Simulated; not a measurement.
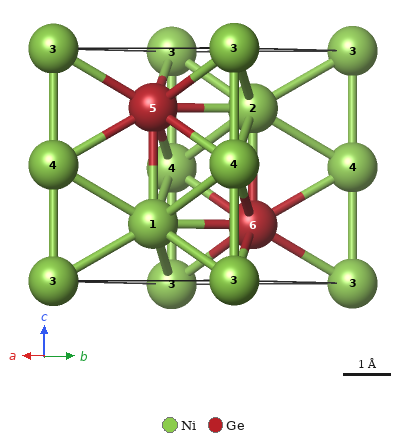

**Figure 1.** The input geometry (ball-and-stick view of the cell of the calculation, seen at an oblique angle; atoms are numbered from 1 in the order of the input). Near neighbours in the crystal (not all of them lie inside the picture): Ni has 5 Ge at 2.30 to 2.52 Å and 6 Ni at 2.62 Å; Ni has 6 Ge at 2.62 Å and 8 Ni at 2.52 to 2.62 Å; Ge has 11 Ni at 2.30 to 2.62 Å.

# Single-point calculation, with input and output: Ni2Ge

- system: Ni2Ge (P6₃/mmc, 6 atoms in the cell)
- method: DFT r2SCAN, scalar-relativistic, plane waves, PAW, no spin polarisation

The structure derives from a Materials Project entry. Figures and captions count atoms from 1; the log counts them from 0 in places.

**Input file**
```yaml
crystal:
  lattice:
    - [3.9781405259, 0.0, 0.0]
    - [-1.9890702629, 3.4451707552, 0.0]
    - [0.0, 0.0, 5.0373755532]
  atoms:
    - { symbol: Ni, position: [0.6666666667, 0.3333333333, 0.25] }
    - { symbol: Ni, position: [0.3333333333, 0.6666666667, 0.75] }
    - { symbol: Ni, position: [0.0, 0.0, 0.0] }
    - { symbol: Ni, position: [0.0, 0.0, 0.5] }
    - { symbol: Ge, position: [0.6666666667, 0.3333333333, 0.75] }
    - { symbol: Ge, position: [0.3333333333, 0.6666666667, 0.25] }
basis:
  ecutwfc: 500
kpoints:
  mp_grid: { grid: [12, 12, 8] }
hamiltonian:
  xc: r2scan
scf:
  occupations: { method: gaussian, width: 0.15 }
output:
  forces: true
  stress: true
  eigenvalues: true
  write_density: true
  write_potential: true
  elf: true
  volumetric_format: npy
```

Run on 2 threads of Intel Xeon @ 2.50GHz (Skylake/Cascade Lake), 189 GiB of memory available, shared host.

Launch command:
```bash
dft run input.yaml --threads 2 --pin off --max-ram 5120MiB --backend cpu --events-out ev --progress --plain --runs-dir out
```

**What the program printed**
```
Engine: dft, x86_64-unknown-linux-gnu
Pseudopotentials: kind: paw
Pseudopotential: Ni, paw, valence charge 18, recommended cutoff 500 eV (meta_gga), Ni.paw
Pseudopotential: Ge, paw, valence charge 14, recommended cutoff 500 eV (meta_gga), Ge.paw
Functional definition: r2SCAN
  parameter k0 = 0.174
  parameter k1 = 0.065
  parameter a1 = 4.9479
  exchange = r2scan_x(k0 = k0, k1 = k1, a1 = a1)
  correlation = r2scan_c
Crystal: 6 atoms, lattice volume = 69.039 Å³
Basis set: ecut = 500 eV, 1765 PW (Γ), exchange–correlation on 120×120×160 points (64 copies of the dense FFT grid, shifted against one another)
Bands: 60, of which v1, the nominal top of the filled ones, is band 50 counted from 1 (49 counted from 0)
Symmetry: 24 space group operations
Space group: P63/mmc (ITA 194), of the structure as read, at distance tolerance 4.1e-5 Å
k-points: 95 of 1152
Non-local potential: Ni, projectors of the file, l = 0: 3, l = 1: 2, l = 2: 3, l = 3: 1
Non-local potential: Ge, projectors of the file, l = 0: 2, l = 1: 2, l = 2: 3, l = 3: 1
PAW form: soft (Blöchl's): semilocal exchange-correlation on the pseudo side does not see the compensation charge
PAW frozen core: Ni, regenerated for the run's functional (the file was generated under x = pbe(κ = 0.804, μ = 0.2195149727645171), c = pbe(β = 0.06672455060314922))
PAW frozen core: Ge, regenerated for the run's functional (the file was generated under x = pbe(κ = 0.804, μ = 0.2195149727645171), c = pbe(β = 0.06672455060314922))
PAW one-centre angular grid: Ni, 590 points (default); XC on 160 Gauss nodes
PAW one-centre angular grid: Ge, 590 points (default); XC on 160 Gauss nodes
Initial density: superposition of atomic densities (neutral atoms: chi_scale 0, normalization atom), corrected by the library's trained network
Initial wavefunctions: pseudopotential atomic-orbital guess
Functional: x = r2scan, c = r2scan; τ floored in thin density (d = 2e-4 eV/Å³)
SCF iter   1: F=—  HF=-31988.115136 eV  |F-HF|=—  |Δ(HF+E_count)|=         —  Δρ=2.86e-2  dr2=3.88e-1  dr2_τ=1.87e-1  ethr=1.77e-3  ⟨swp⟩=5.3  Hψ=17874  notcnv=0  defer=88
preconditioner: auto → Kerker (q_TF=auto, 2.902 Å⁻¹)  [metal: Δε(μ)=0.009 eV  Ē_g=15.087 eV  σ=0.150 eV  W_gap=0.03  n_scr=22 (ndim 8)  ℏωp=36.9 eV  f_vac=0.000  D(μ)=3.48/eV (n_scr^D=22)]
SCF iter   2: F=—  HF=-31988.397989 eV  |F-HF|=—  |Δ(HF+E_count)|=   2.83e-1  Δρ=2.69e-2  dr2=3.59e-1  dr2_τ=3.82e-3  ethr=3.88e-4  ⟨swp⟩=2.2  Hψ=11659  notcnv=0  defer=312
SCF iter   3: F=—  HF=-31988.383462 eV  |F-HF|=—  |Δ(HF+E_count)|=   1.45e-2  Δρ=2.22e-2  dr2=2.56e-1  dr2_τ=1.26e-3  ethr=3.59e-4  ⟨swp⟩=2.0  Hψ=7551  notcnv=0  defer=312
SCF iter   4: F=—  HF=-31988.368503 eV  |F-HF|=—  |Δ(HF+E_count)|=   1.50e-2  Δρ=9.46e-3  dr2=4.52e-2  dr2_τ=3.35e-4  ethr=2.56e-4  ⟨swp⟩=2.0  Hψ=6661  notcnv=0  defer=312
SCF iter   5: F=—  HF=-31988.363451 eV  |F-HF|=—  |Δ(HF+E_count)|=   5.05e-3  Δρ=1.39e-3  dr2=3.06e-4  dr2_τ=4.71e-5  ethr=4.52e-5  ⟨swp⟩=1.7  Hψ=6041  notcnv=0  defer=312
SCF iter   6: F=—  HF=-31988.363966 eV  |F-HF|=—  |Δ(HF+E_count)|=   5.15e-4  Δρ=7.97e-4  dr2=1.26e-4  dr2_τ=5.44e-6  ethr=3.06e-7  ⟨swp⟩=2.0  Hψ=10239  notcnv=0  defer=312
SCF iter   7: F=—  HF=-31988.364238 eV  |F-HF|=—  |Δ(HF+E_count)|=   2.72e-4  Δρ=4.51e-4  dr2=8.51e-5  dr2_τ=9.57e-7  ethr=1.26e-7  ⟨swp⟩=2.0  Hψ=10152  notcnv=0  defer=312
SCF iter   8: F=—  HF=-31988.364236 eV  |F-HF|=—  |Δ(HF+E_count)|=   1.79e-6  Δρ=9.55e-5  dr2=5.89e-6  dr2_τ=8.34e-8  ethr=8.51e-8  ⟨swp⟩=1.8  Hψ=6307  notcnv=0  defer=312
SCF iter   9: F=—  HF=-31988.364236 eV  |F-HF|=—  |Δ(HF+E_count)|=   3.34e-8  Δρ=2.73e-5  dr2=4.73e-7  dr2_τ=8.87e-9  ethr=5.89e-9  ⟨swp⟩=1.0  Hψ=5388  notcnv=0  defer=312
SCF iter  10: F=-31988.364236 eV  HF=-31988.364236 eV  |F-HF|=6.99e-8  |Δ(HF+E_count)|=   1.25e-8  Δρ=1.27e-5  dr2=9.44e-8  dr2_τ=4.33e-10  ethr=1.00e-10  ⟨swp⟩=13.7  Hψ=42953  notcnv=0
SCF 1 converged in 10 iterations: F = -31988.364236 eV  dr2 = 9.44e-8
  greatest PAW one-centre occupation: 1.002 electrons in one spin orbital (limit 2), on the Ni atom at site 2 (counted from 0), in its partial waves of l = 1
```

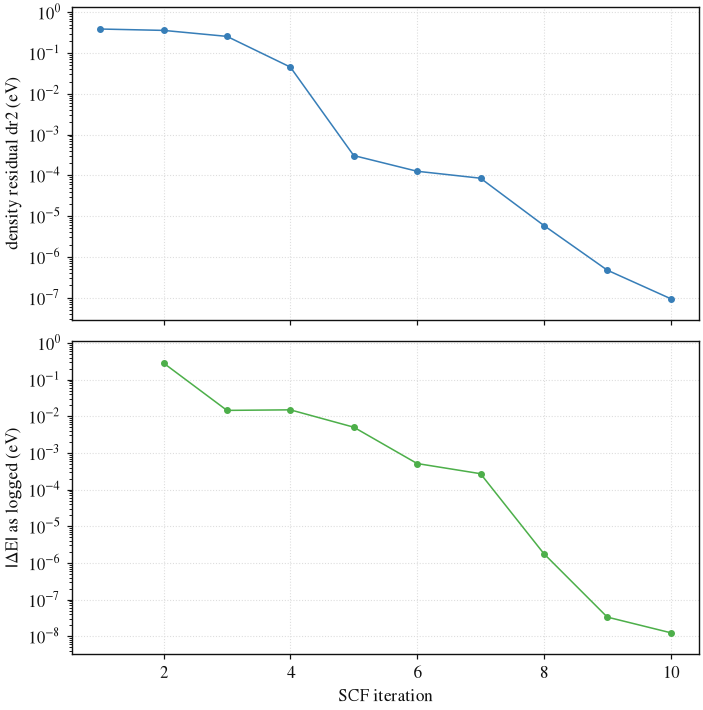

**Figure 2.** Convergence of the self-consistent field: density residual dr2 and size of the energy change against the SCF iteration. The residual falls at every step.

```
SCF converged after 10 iterations
Free energy (F): -31988.364236 eV
Harris-Foulkes:  -31988.364236 eV  (|F-HF|=6.99e-8)
Internal energy: -31988.323389 eV  (E = F + TS)
E sigma→0 (E₀):  -31988.343813 eV
Entropy (-TS):   -0.040847 eV (-6.808 meV/atom)
Fermi energy:    18.039242 eV
--- Per-component energies (eV) ---
  E_band       = -1301.751899
  E_kinetic    = 1367.183645
  E_local      = -17846.258868  (includes V_loc(G=0)·N_el)
  E_nonlocal   = 3425.732248
  E_hartree    = 7626.968767
  E_xc         = -455.762691
  E_vxc        = -607.842869  (∫ρ·V_xc dr)
  E_paw        = -10668.718204  (= ΣΔE_a)
  E_vpaw       = -2937.209384  (= ΣTr[D̂ρ^β])
  E_aug_tail   = 0.000955  (compensation charges beyond the density's cutoff)
  E_vtau       = 42.690006  (kinetic-family band-sum trace: ∫τ·v_τ [+ j·A + Jᵃ·Aᵃ] dr)
  E_ewald      = -15434.097436
  E_core_change = -3.371806  (= ΣΔE_core)
  E_smearing   = -0.040847  (= −TS)
  E_closure    = 0.000000  (closes the sum)
  Σ components = -31988.364236   (vs F -31988.364236, Δ=0.00e0)
--- Forces (eV/Å), atoms counted from 1 ---
  atom   1  Ni    -0.00000000    -0.00000000    -0.00000000
  atom   2  Ni     0.00000000     0.00000000     0.00000000
  atom   3  Ni     0.00000000     0.00000000    -0.00000000
  atom   4  Ni     0.00000000     0.00000000     0.00000000
  atom   5  Ge    -0.00000000    -0.00000000    -0.00000000
  atom   6  Ge     0.00000000     0.00000000     0.00000000
  max |Σ_I F_I| component: 9.25e-18 eV/Å
--- Stress (GPa, compression-positive) ---
        0.040254       0.000000      -0.000000
       -0.000000       0.040254       0.000000
       -0.000000       0.000000       0.058451
  P = ⅓ Tr σ = 0.0463 GPa (0.463 kbar)
--- Band table (eV; the first three rows and the last of 95) ---
  k-point 0: bands = ["-88.9703", "-88.9697", "-88.6894", "-88.6796", "-47.9635", "-47.9635", "-47.9617", "-47.9617", "-47.8379", "-47.8346", "-47.6997", "-47.6183", "-47.6183", "-47.6113", "-47.6113", "-47.5919", "-7.5182", "-7.5084", "-7.4870", "-7.4870", "-7.4519", "-7.4519", "-7.4481", "-7.4481", "-7.4478", "-7.4478", "4.4721", "8.7703", "11.4244", "12.9643", "12.9643", "14.1410", "14.1410", "14.4430", "14.5727", "14.5727", "15.0145", "15.0145", "16.0510", "16.0510", "16.3244", "16.7564", "16.7564", "16.7771", "16.7771", "16.9920", "17.4292", "17.4292", "18.1475", "20.4882", "20.8429", "20.8429", "21.0373", "21.0373", "21.3984", "22.7669", "22.7669", "22.8688", "27.1315", "27.1315"]
  k-point 1: bands = ["-88.9702", "-88.9697", "-88.6890", "-88.6800", "-47.9635", "-47.9635", "-47.9618", "-47.9618", "-47.8378", "-47.8347", "-47.6956", "-47.6180", "-47.6180", "-47.6116", "-47.6116", "-47.5960", "-7.5173", "-7.5082", "-7.4862", "-7.4862", "-7.4560", "-7.4560", "-7.4473", "-7.4473", "-7.4453", "-7.4453", "4.5678", "8.3774", "11.7788", "12.9857", "12.9857", "14.0071", "14.0071", "14.4611", "14.6758", "14.6758", "15.0105", "15.0105", "16.1121", "16.1121", "16.2671", "16.7581", "16.7581", "16.7706", "16.7706", "16.9999", "17.3856", "17.3856", "18.2811", "20.5351", "20.8767", "20.8767", "21.0264", "21.1402", "21.1402", "22.6426", "22.6426", "23.2515", "26.1911", "26.1911"]
  k-point 2: bands = ["-88.9702", "-88.9698", "-88.6880", "-88.6811", "-47.9632", "-47.9632", "-47.9619", "-47.9619", "-47.8375", "-47.8351", "-47.6839", "-47.6173", "-47.6173", "-47.6124", "-47.6124", "-47.6077", "-7.5150", "-7.5079", "-7.4838", "-7.4838", "-7.4622", "-7.4622", "-7.4458", "-7.4458", "-7.4427", "-7.4427", "4.8525", "7.5740", "12.4781", "13.0512", "13.0512", "13.7675", "13.7675", "14.4576", "14.8265", "14.8265", "15.0038", "15.0038", "16.1510", "16.2764", "16.2764", "16.7539", "16.7539", "16.7648", "16.7648", "16.8995", "17.2603", "17.2603", "18.7315", "20.4562", "20.7557", "20.9798", "20.9798", "21.4147", "21.4147", "22.3791", "22.3791", "23.8027", "24.9757", "24.9757"]
  k-point 94: bands = ["-88.9698", "-88.9698", "-88.6846", "-88.6846", "-47.9643", "-47.9643", "-47.9630", "-47.9630", "-47.8381", "-47.8381", "-47.6446", "-47.6446", "-47.6168", "-47.6168", "-47.6113", "-47.6113", "-7.5060", "-7.5060", "-7.4723", "-7.4723", "-7.4672", "-7.4672", "-7.4505", "-7.4505", "-7.4477", "-7.4477", "8.0611", "8.0611", "11.2063", "11.2063", "12.1332", "12.1332", "14.2542", "14.2542", "15.1349", "15.1349", "15.3090", "15.3090", "15.6301", "15.6301", "15.8863", "15.8863", "16.4957", "16.4957", "16.7351", "16.7351", "16.8932", "16.8932", "16.9067", "16.9067", "17.8117", "17.8117", "23.5660", "23.5660", "24.7777", "24.7777", "26.3445", "26.3445", "27.3013", "27.3013"]
```

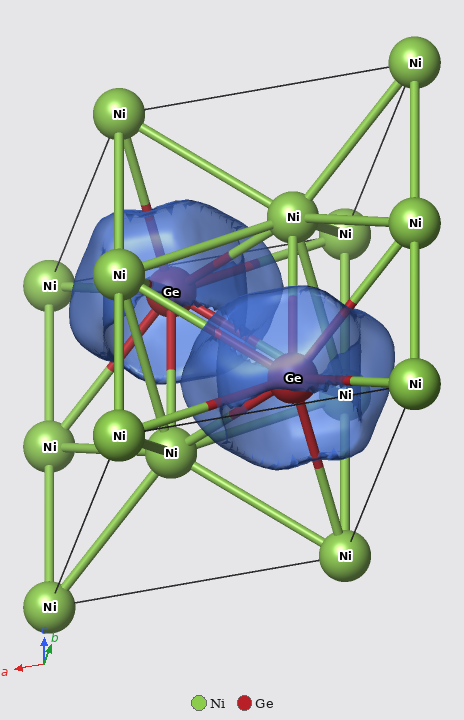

**Figure 3.** Isosurface of the ELF at 0.4 (blue), seen at an oblique angle. Core shells and regions of very low density are left out. Sticks mark near contacts. The outline is the cell set on symmetry axes. Along the contacts the grid gives the following. Ni–Ge (2.30 Å): the ELF is about 0.40 at the midpoint, which marks metallic bonding. Ni–Ni (2.52 Å): the ELF is about 0.25 at the midpoint; no shared electron pair. In a PAW calculation such maps are meaningful between the atoms, not at the nuclei.

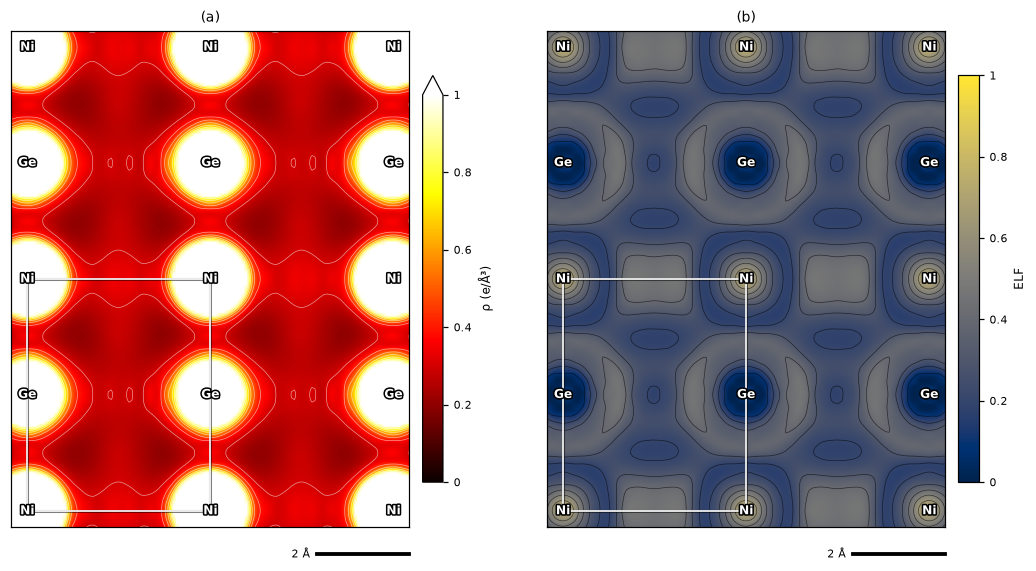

**Figure 4.** (a) valence charge density (pseudo); (b) electron localisation function on the (100) plane of the conventional cell. Atoms in the plane: Ni and Ge. Ni–Ge (2.52 Å): the density is about 0.37 e/Å³ at the midpoint, with its minimum of 0.32 e/Å³ about 1.4 Å from Ni; the ELF is about 0.35 at the midpoint (metallic bonding. Away from the nuclei the density in this plane falls to 0.2 e/Å³ at its lowest. The strong features right at Ni lie inside the PAW spheres (semicore, d or f shells) and say nothing about bonding.

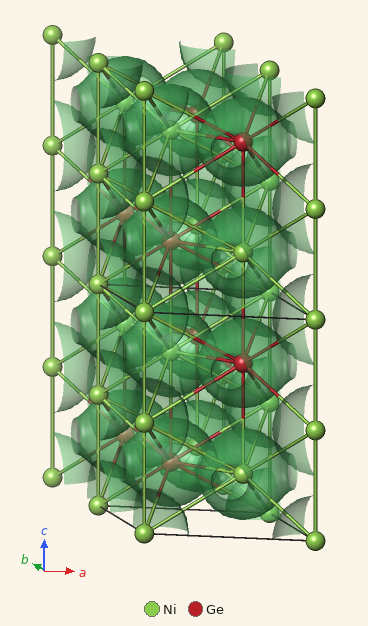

**Figure 5.** Isosurface of the valence pseudo-density at 0.4 e/Å³ (green), seen slightly off an axis. Sticks mark near contacts. The outline is the cell set on symmetry axes. At this value the density is joined into sheets; it holds about 90 % of the electrons treated as valence (semicore included). It is pinched off along the Ni–Ni (2.52 Å), Ni–Ge (2.52 Å) and Ni–Ni (2.62 Å) contacts. On the grid the lowest density along these lines, outside the cores, is 0.51 e/Å³ (Ni–Ge, 2.30 Å), 0.3 e/Å³ (Ni–Ni, 2.52 Å), 0.32 e/Å³ (Ni–Ge, 2.52 Å) and 0.27 e/Å³ (Ni–Ni, 2.62 Å).

**Summary**

| quantity | value |
| --- | --- |
| outcome | converged |
| space group (tolerance 0.01 Å) | P6₃/mmc (194) |
| electrons treated | 100 |
| free energy | −31988.3642 eV |
| Fermi energy | 18.039 eV |
| gap on the k-point mesh | none (metallic) |
| pressure | 0.05 GPa |
| largest force (length of the vector) | under 0.001 eV/Å |
| wall time | 62 s (CPU time 2 min) |
| peak memory | 0.76 GiB |

**Notes**

The run has no spin polarisation, so a magnetic state may lie lower.
